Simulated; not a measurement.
# C on a Re(100) slab cut from the Fm-3m phase: a line through an energy map

How does the energy of C on a Re(100) slab cut from the Fm-3m phase (3 atoms of substrate and one adsorbate in a 1 × 1 cell) vary with height of C4 above the plane of Re3, at position of C4 along the first surface vector, from above Re3 = 0.46 Å?

Program: an electronic-structure code. Level of theory: DFT PBE, scalar-relativistic, plane waves, PAW. These are calculated values, not measurements.

1 further run of the same task is left out (set aside as unsound or not needed).

## (1) The structure to begin with

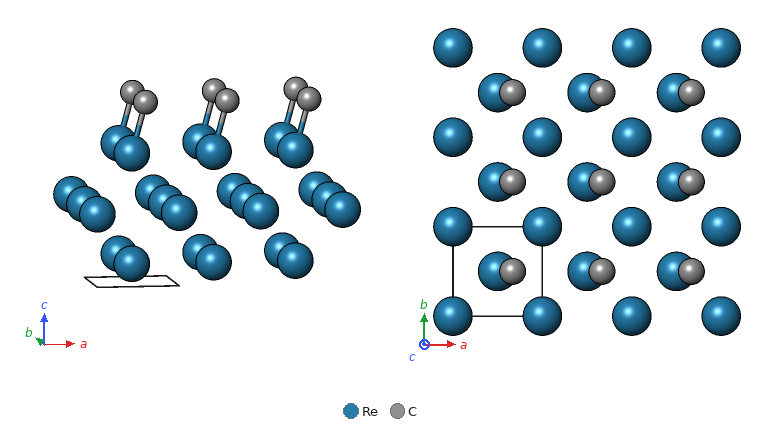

Start, viewed from the side (left, normal up) and from above (right); rhenium blue, carbon grey; 3×3 surface cells (two deep in side views), with atoms on the cell's edges repeated; the outline under the slab is one cell, and the vacuum is left out.

As a file:

```cif
data_structure
_symmetry_space_group_name_H-M 'Pm'
_symmetry_Int_Tables_number 6
_cell_length_a 2.7686
_cell_length_b 2.7686
_cell_length_c 20.7239
_cell_angle_alpha 90.000
_cell_angle_beta 90.000
_cell_angle_gamma 90.000
_cell_volume 158.86
loop_
_atom_site_label
_atom_site_type_symbol
_atom_site_symmetry_multiplicity
_atom_site_Wyckoff_symbol
_atom_site_fract_x
_atom_site_fract_y
_atom_site_fract_z
_atom_site_occupancy
Re1 Re 1 b 0.50000 0.50000 0.19301 1
Re2 Re 1 a 0.00000 0.00000 0.28285 1
Re3 Re 1 b 0.50000 0.50000 0.37270 1
C1 C 1 b 0.66667 0.50000 0.45522 1
```

This is the geometry of the first run shown, built on a cell relaxed beforehand with the same method.

## (2) The scan

Atoms count from 1 in the order of the input.

C is moved along a line over the surface and along the normal, above a rigid substrate.

First coordinate, position of C4 along the first surface vector, from above Re3: 6 values from 0.00 to 2.31 Å, periodic. Second coordinate, height of C4 above the plane of Re3: 7 values from 1.35 to 4.03 Å.

Nothing else is relaxed. Points are written as (first, second).

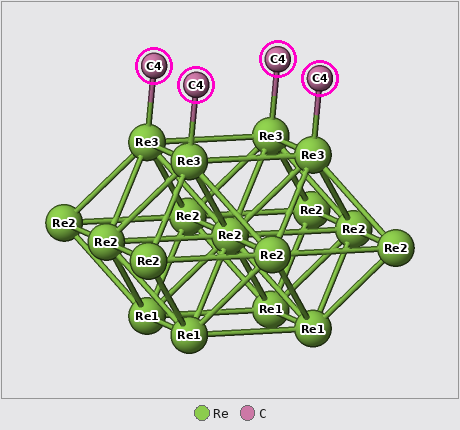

The geometry at (0.46 Å, 1.71 Å). Rings mark the moved atoms.

## (3) The run at (0.46 Å, 1.71 Å)

The cell repeats along c, and a dipole correction in the vacuum removes the field between the copies.

input.yaml

```yaml
crystal:
  lattice:
    - [2.7686392938, 0.0, 0.0]
    - [0.0, 2.7686392938, 0.0]
    - [0.0, 0.0, 20.7239015971]
  atoms:
    - { symbol: Re, position: [0.5, 0.5, 0.1930138483] }
    - { symbol: Re, position: [0.0, 0.0, 0.2828469513] }
    - { symbol: Re, position: [0.5, 0.5, 0.3727049929] }
    - { symbol: C, position: [0.6666666667, 0.5, 0.455218413], spin: 2.0 }
basis:
  ecutwfc: 420
kpoints:
  mp_grid: { grid: [10, 10, 1] }
hamiltonian:
  xc: pbe
scf:
  occupations: { method: gaussian, width: 0.1 }
output:
  forces: true
  eigenvalues: true
  populations: true
  write_density: true
  write_potential: true
  elf: true
  volumetric_format: npy
magnetization:
  spin_polarized: true
efield:
  axis: 3
  dipole_correction: true
  ramp_width: 0.04
```

On the command line:

```bash
$ dft run input.yaml --threads 1 --pin off --max-ram 3072MiB --backend cpu --events-out ev --progress --plain --runs-dir out
```

The log of the run, shortened:

```text
Warning: RAYON_NUM_THREADS=1 ignored (pool sized by the plan → 1); use --threads N
[...]
Pseudopotentials: kind: paw
Pseudopotential: Re, paw, valence charge 15, recommended cutoff 420 eV (normal), Re.paw
Pseudopotential: C, paw, valence charge 4, recommended cutoff 420 eV (normal), C.paw
Functional definition: PBE
[...]
Crystal: 4 atoms, lattice volume = 158.856 Å³
Basis set: ecut = 420 eV, 3153 PW (Γ), exchange–correlation on 40×40×288 points (8 copies of the dense FFT grid, shifted against one another)
Bands: 31, of which v1, the nominal top of the filled ones, is band 25 counted from 1 (24 counted from 0)
Symmetry: 2 space group operations
k-points: 36 of 100 (time reversal used)
[...]
Starting moments: Σ|m| = 2 μB on 1 of 4 sites
[...]
SCF iter   1: F=—  HF=-32849.629283 eV  |F-HF|=—  |Δ(HF+E_count)|=         —  Δρ=3.47e-2 (↑3.00e-2 ↓3.47e-2)  dr2=1.19e1  dr2_m=8.36e-1  M=0.199 μB ∫|m|=0.452 μB  β_m=0.33  ethr=3.10e-3  p=0.000 e·Å  D=2.37e-7 V/Å  ΔV_dip=-0.00 eV  dr2_dipole=1.78e0  V_vac-E_F(+/−)=6.96/6.96 eV  ⟨swp⟩=8.4 [...]
spin=Collinear: LDOS preconditioning applied to the charge; magnetization (m = ρ↑ − ρ↓) channel mixes plain (no charge-response kernel on spin).
[...]
density mixer auto → msr1: a metal under ldos (density of states about μ 1.71 of a free-electron gas's, 14 screened modes)
[...]
WARN: the starting moments were not kept: the SCF closed with an absolute magnetisation of 3.4e-5 μB, where they sum to 2 μB in size (1 site). That is at most 0.1 of that sum. Measured as dr2_m measures the in/out step, that magnetisation stands 1.9e-10 eV from none, at or under the [...]
WARN: The input density's exchange-correlation potential varies sharply where the density is thin. Do not read a vacuum level from v_tot or v_xc, or from such a field of the output density. On a cell that repeats whose density bears no net charge and no dipole along the vacuum's axis use [...]
SCF converged after 18 iterations
Magnetization: -0.0000 μB (24.5000 up, 24.5000 down)
Absolute magnetization: 0.0000 μB (∫|ρ↑−ρ↓|, with the PAW one-centre terms)
Spin contamination: 0.0000 ħ² per cell (⟨S²⟩ above its minimum at these occupations)
Per-site moments (μB) at R_I (Å): [(1.0997836275728574e-5, 1.1144052477817983), (-4.779813552199546e-6, 1.1144052477817983), (2.972255130905056e-7, 0.7306057142355148), (-6.618403883313107e-6, 0.7306057142355148)]
Free energy (F): -32848.906505 eV
[...]
E sigma→0 (E₀):  -32848.895301 eV
Entropy (-TS):   -0.022407 eV (-5.602 meV/atom)
Fermi energy:    3.097448 eV
Dipole field:    D = -0.118263 V/Å  (p = -0.103822 e·Å, saw-weighted, corrected)
Work function:   Φ+ = 7.2390 eV   Φ− = 4.7881 eV
Levels:          The Fermi level and band energies are counted from a zero that moves with the ramp; work functions are not
[...]
--- Forces (eV/Å), atoms counted from 1 ---
  atom   1  Re     0.12275616     0.00000000     0.31905994
  atom   2  Re    -0.39740971     0.00000000    -0.89245418
  atom   3  Re    -0.76042402     0.00000000    -0.94015695
  atom   4  C      1.03507758     0.00000000     1.51355142
[...]
--- Band table (eV; the first three rows and the last of 72) ---
[...]
--- Löwdin populations: 4 sites ---
  site symbol       q [e]    m [muB]
     0     Re     14.9179     0.0000
     1     Re     14.7820    -0.0000
     2     Re     14.6318     0.0000
     3      C      4.2087    -0.0000
  spilling = 0.009380 (of n_electrons = 49.000000)
```

It took 36 s on 1 thread of Intel Xeon Platinum 8488C (Sapphire Rapids), shared host; peak memory 0.59 GiB.

Read from this run: work function 7.24 eV (top face), 4.79 eV (bottom face); dipole along +c -0.104 e·Å per cell.

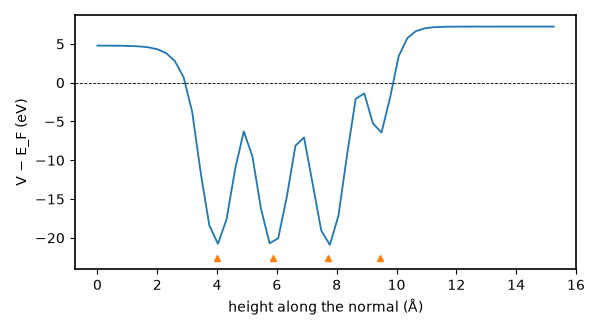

Plane-averaged electrostatic potential energy of an electron across the slab, counted from the Fermi level; triangles mark the atomic planes. The flat parts are the vacuum levels.

Site by site:

```
atom  Löwdin electrons
 Re1             14.92
 Re2             14.78
 Re3             14.63
  C4              4.21
```

The Löwdin counts miss 0.46 of the 49 electrons, which the atomic orbitals do not span, so they are no charges.

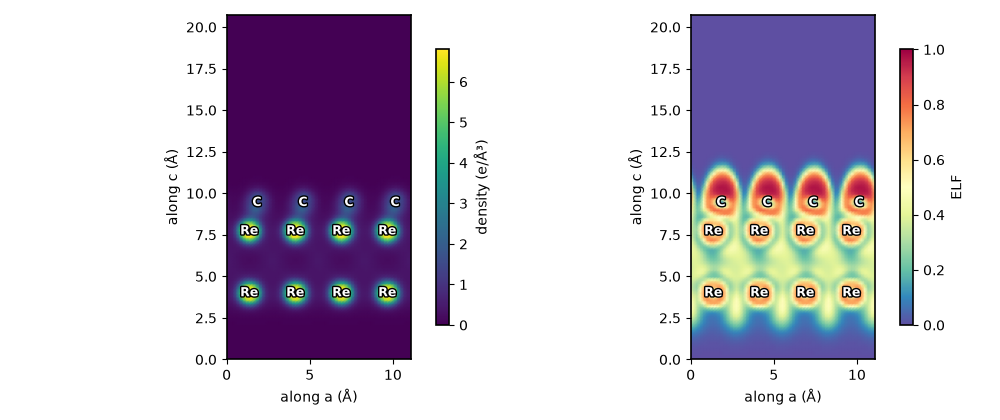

Density (left) and ELF (right) in a lattice plane of the grid's cell (edges 2.77 and 20.72 Å, at 0.500 of the third edge), which holds Re and C. Only atoms in the plane are labelled. Both are smooth fields of the valence electrons: close to the nuclei they are not physical.

The highest ELF values outside the cores: 0.97 beside C, off the lines to its neighbours, 0.9 Å from C; 0.81 in the shell around C, 0.5 Å from C; 0.51 between the atoms, 1.5 Å from Re.

## (4) The run at (0.46 Å, 2.07 Å)

Edit input.yaml of step 3 so:

```diff
@@ -9,3 +9,3 @@
     - { symbol: Re, position: [0.5, 0.5, 0.3727049929] }
-    - { symbol: C, position: [0.6666666667, 0.5, 0.455218413], spin: 2.0 }
+    - { symbol: C, position: [0.6666666667, 0.5, 0.4725896594], spin: 2.0 }
 basis:
@@ -22,6 +22,2 @@
   populations: true
-  write_density: true
-  write_potential: true
-  elf: true
-  volumetric_format: npy
 magnetization:
```

On the command line:

```bash
$ dft run input.yaml --threads 1 --pin off --max-ram 3072MiB --backend cpu --events-out ev --progress --plain --runs-dir out
```

The log of the run, shortened:

```text
Warning: RAYON_NUM_THREADS=1 ignored (pool sized by the plan → 1); use --threads N
[...]
Pseudopotentials: kind: paw
Pseudopotential: Re, paw, valence charge 15, recommended cutoff 420 eV (normal), Re.paw
Pseudopotential: C, paw, valence charge 4, recommended cutoff 420 eV (normal), C.paw
Functional definition: PBE
[...]
Crystal: 4 atoms, lattice volume = 158.856 Å³
Basis set: ecut = 420 eV, 3153 PW (Γ), exchange–correlation on 40×40×288 points (8 copies of the dense FFT grid, shifted against one another)
Bands: 31, of which v1, the nominal top of the filled ones, is band 25 counted from 1 (24 counted from 0)
Symmetry: 2 space group operations
k-points: 36 of 100 (time reversal used)
[...]
Starting moments: Σ|m| = 2 μB on 1 of 4 sites
[...]
SCF iter   1: F=—  HF=-32849.749152 eV  |F-HF|=—  |Δ(HF+E_count)|=         —  Δρ=3.28e-2 (↑3.28e-2 ↓2.96e-2)  dr2=1.03e1  dr2_m=7.98e-1  M=0.146 μB ∫|m|=0.589 μB  β_m=0.32  ethr=3.10e-3  p=-0.000 e·Å  D=-1.09e-7 V/Å  ΔV_dip=0.00 eV  dr2_dipole=1.05e0  V_vac-E_F(+/−)=6.90/6.90 eV  [...]
WARN: the starting moments were not kept: the SCF closed with an absolute magnetisation of 1.8e-5 μB, where they sum to 2 μB in size (1 site). That is at most 0.1 of that sum. Measured as dr2_m measures the in/out step, that magnetisation stands 4.1e-11 eV from none, at or under the [...]
Per-site moments (μB) at R_I (Å): [(-5.956367415600987e-6, 1.1144052477817983), (1.5165506843049186e-6, 1.1144052477817983), (-9.726574108212509e-7, 0.8748333185324316), (-1.4166732123908002e-6, 0.8748333185324316)]
Free energy (F): -32848.332818 eV
[...]
E sigma→0 (E₀):  -32848.326389 eV
Entropy (-TS):   -0.012859 eV (-3.215 meV/atom)
Fermi energy:    3.160818 eV
Dipole field:    D = -0.130448 V/Å  (p = -0.114520 e·Å, saw-weighted, corrected)
Work function:   Φ+ = 7.3329 eV   Φ− = 4.6295 eV
Levels:          The Fermi level and band energies are counted from a zero that moves with the ramp; work functions are not
[...]
--- Forces (eV/Å), atoms counted from 1 ---
  atom   1  Re     0.10077150     0.00000000     0.22050333
  atom   2  Re    -0.39622452     0.00000000    -0.45335353
  atom   3  Re     0.56483987     0.00000000     3.60145554
  atom   4  C     -0.26938432     0.00000000    -3.36860729
[...]
--- Band table (eV; the first three rows and the last of 72) ---
[...]
--- Löwdin populations: 4 sites ---
  site symbol       q [e]    m [muB]
     0     Re     14.9263    -0.0000
     1     Re     14.7714     0.0000
     2     Re     14.6268    -0.0000
     3      C      4.2242    -0.0000
  spilling = 0.009210 (of n_electrons = 49.000000)
```

It took 31 s on 1 thread of Intel Xeon Platinum 8488C (Sapphire Rapids), shared host; peak memory 0.58 GiB.

This gives work function 7.33 eV (top face), 4.63 eV (bottom face); dipole along +c -0.115 e·Å per cell.

[end of part 1 of 2]
